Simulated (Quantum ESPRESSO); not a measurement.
## TlRu3: 7 runs along one coordinate

System: TlRu3 (Fm-3m, 4 atoms in the cell).
Method: Kohn-Sham DFT of a periodic cell, RPBE, PseudoDojo 0.4.1 SR LDA standard, no spin polarisation (Quantum ESPRESSO 7.5).

The 7 runs differ only in the geometry, by an even scaling of the cell at fixed fractional positions. The structure was made by swapping elements on the sites of another compound; it need not be a known phase.

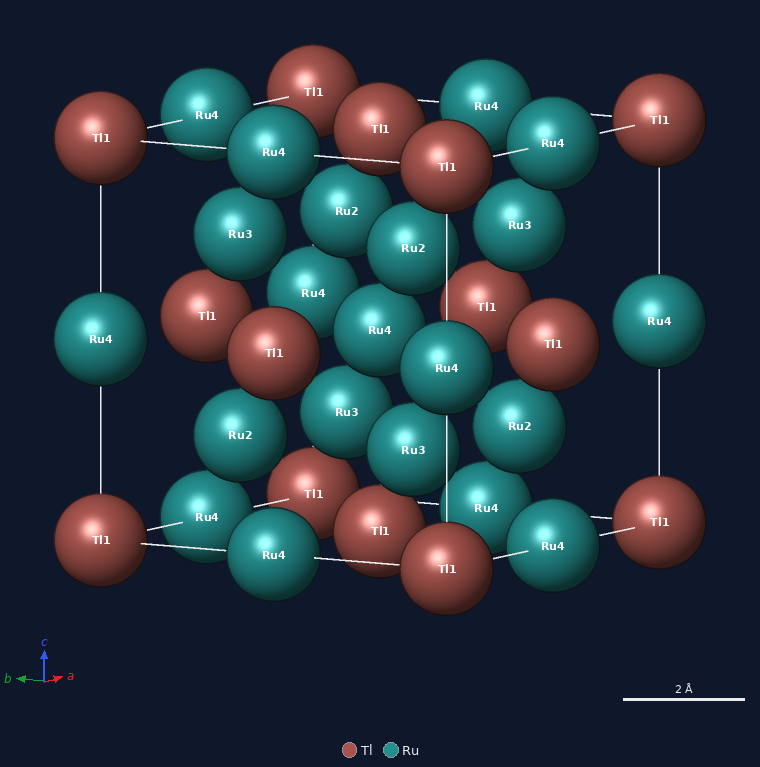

Figure 1. The structure of run 4 (spheres-only view of the cell 4 times as large as that of the calculation, set on its symmetry axes, seen at an oblique angle; atoms are numbered from 1 in the order of the input). An atom can appear more than once, as a periodic image.

**Input of run 4**
```
&CONTROL
  calculation = 'scf'
  prefix = 'pwscf'
  outdir = './tmp'
  pseudo_dir = './pseudo'
  tprnfor = .true.
  tstress = .true.
  disk_io = 'nowf'
/
&SYSTEM
  ibrav = 0
  nat = 4
  ntyp = 2
  ecutwfc = 88
  nbnd = 41
  input_dft = 'rpbe'
  occupations = 'smearing'
  smearing = 'mv'
  degauss = 0.01469973
/
&ELECTRONS
  conv_thr = 8d-10
  electron_maxstep = 120
  mixing_beta = 0.5
/
ATOMIC_SPECIES
Tl   204.3800 Tl.upf
Ru   101.0700 Ru.upf
CELL_PARAMETERS angstrom
   0.0000000000    3.3631805600    3.3631805600
   3.3631805600    0.0000000000    3.3631805600
   3.3631805600    3.3631805600    0.0000000000
ATOMIC_POSITIONS crystal
Tl     0.0000000000    0.0000000000    0.0000000000
Ru     0.7500000000    0.7500000000    0.7500000000
Ru     0.2500000000    0.2500000000    0.2500000000
Ru     0.5000000000    0.5000000000    0.5000000000
K_POINTS automatic
6 6 6 0 0 0
```

Command:
```bash
OMP_NUM_THREADS=1 pw.x -in pw.in > pw.out
```

Run 5 differs from it as follows:
```diff
-   0.0000000000    3.3631805600    3.3631805600
-   3.3631805600    0.0000000000    3.3631805600
-   3.3631805600    3.3631805600    0.0000000000
+   0.0000000000    3.3854539280    3.3854539280
+   3.3854539280    0.0000000000    3.3854539280
+   3.3854539280    3.3854539280    0.0000000000
```

**Results, with one run withheld**

| run | volume per atom (Å³) | free energy per atom, from the lowest run given (meV) | pressure (GPa) |
| --- | --- | --- | --- |
| 1 | 17.879 | 0.00 | −14.51 |
| 2 | 18.260 | 37.10 | −16.71 |
| 3 | 18.640 | 79.04 | −18.59 |
| 4 | 19.020 | 125.10 | −20.19 |
| 5 | 19.401 | ? | ? |
| 6 | 19.781 | 227.15 | −22.67 |
| 7 | 20.162 | 282.10 | −23.61 |

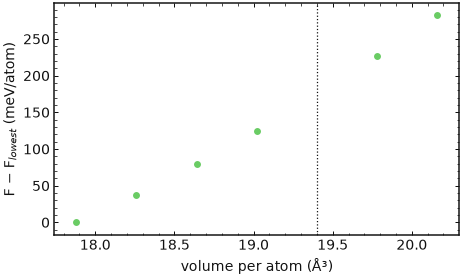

Figure 2. Free energy per atom of the runs given; the dotted line marks run 5.

Fit the runs given and predict run 5.

A cubic polynomial in V^(−2/3) (the Birch–Murnaghan form), fitted to the 6 runs given, misses them by at most 0.01 meV per atom. With x = V^(−2/3) − 0.14079 Å⁻², it reads F = 113.8 − 24972 x + 7.2976e+05 x² + 5.1321e+06 x³ (meV per atom). At run 5 it gives 174.74 meV per atom, and the run itself gives 174.66. The slope of the fit gives a pressure −dF/dV of −21.53 GPa there, and the run prints −21.54 GPa. The fit has no minimum inside this range.

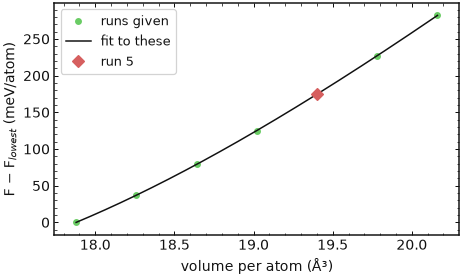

Figure 3. The fit and the withheld run.

**Some lines of the output (run 5)**
```
[...]
     total energy              =    -729.19367096 Ry
     total energy              =    -729.15041233 Ry
     total energy              =    -729.28273262 Ry
     total energy              =    -729.28364636 Ry
     total energy              =    -729.28379918 Ry
     total energy              =    -729.28380398 Ry
     total energy              =    -729.28380414 Ry
     total energy              =    -729.28380416 Ry
     total energy              =    -729.28380417 Ry
     the Fermi energy is    15.5680 ev
!    total energy              =    -729.28380417 Ry
     The total energy is F=E-TS. E is the sum of the following terms:
     Computing stress (Cartesian axis) and pressure
          total   stress  (Ry/bohr**3)                   (kbar)     P=     -215.41
```

Notes: Further notes kept with the run: potentials made for another functional. Points of doubt noted for this run: potentials made for another functional. Spin–orbit coupling is left out, which matters for Tl.

Time and hardware: 7 timed runs behind this (RPBE single point; inputs of 4 atoms) took 42 to 53 s of wall time each (median 46 s), on one thread of AMD EPYC 9R14 (Zen 4). The hosts were shared with other jobs.
